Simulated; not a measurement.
# Atoms in VO₂

VO₂ in the tetragonal space group P4₂/mnm, with a = 4.498 Å and c = 2.766 Å. This is the relaxed structure, by LDA.

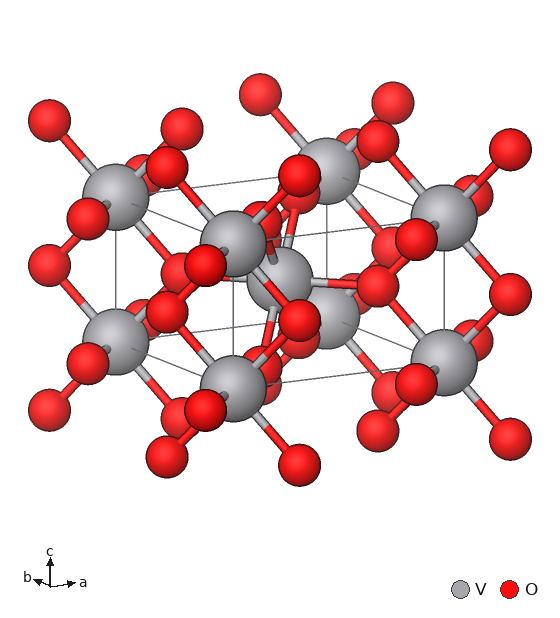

Thin lines mark the conventional cell. Atoms beyond the cell are drawn where they complete the neighbours of those inside.

## Exercises

1. By how many O atoms is V surrounded, and in which shape?
2. And seen from O: to which atoms is it bound?
3. Which formula do these two numbers give?

## Answers

1. Six O, at the corners of an octahedron, 1.89–1.90 Å away.
2. To three V.
3. Each V has 6 bonds to O and each O has 3 to V, so there are 6/3 = 2 O for each V: VO₂.

Cost of the run (cell relaxation, LDA, spin-polarised, VO2, 6 atoms, k-mesh 8×8×10, cutoff 1142.9 eV): 6.9 min of wall time on 4 threads of Arm Neoverse N1, shared host.
